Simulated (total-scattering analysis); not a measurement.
# Structure factor of amorphous Pd

Amorphous Pd at 300 K, in a periodic box of 600 atoms; classical molecular dynamics, EAM universal-3 functions (Foiles, Baskes and Daw, Phys. Rev. B 33, 7983 (1986)). The density is 11.70 g/cm³. All curves are averages over 8.4 ps. How it was made: 600 atoms placed at random at 10.5 g/cm³, melted at 2470 K for 8 ps, cooled at 50 K/ps. So fast a quench leaves no time for crystals.

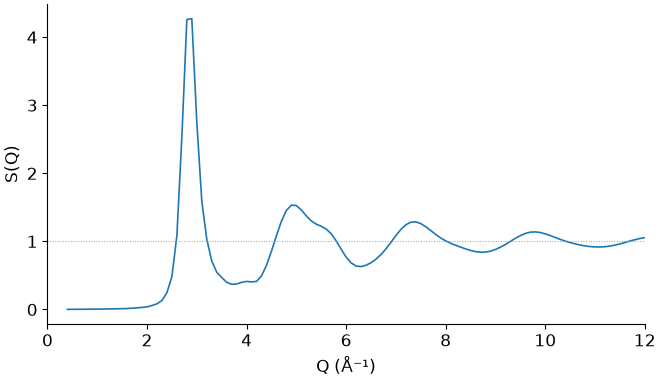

S(Q) has its highest peak at Q = 2.85 Å⁻¹, where it reaches about 4.5. With a single element every pair has the same weight, so X-rays and neutrons give the same S(Q). The nearest neighbours lie 2.69 Å apart. Further peaks follow at 4.9 and 7.4 Å⁻¹, lower and lower as S(Q) settles to 1. Beyond 6 Å⁻¹ the maxima of the curve follow one another every 2.45 Å⁻¹ or so. Such a ripple comes from one sharp distance of about 2π/2.45 = 2.6 Å: the nearest Pd–Pd pairs, 2.69 Å apart.

Values given without a source come from calculations.

Cost of the run (LAMMPS, dynamics of 46279 steps in all, Pd, 600 atoms): 26 s of wall time on 1 thread of Arm Neoverse V2, shared host.
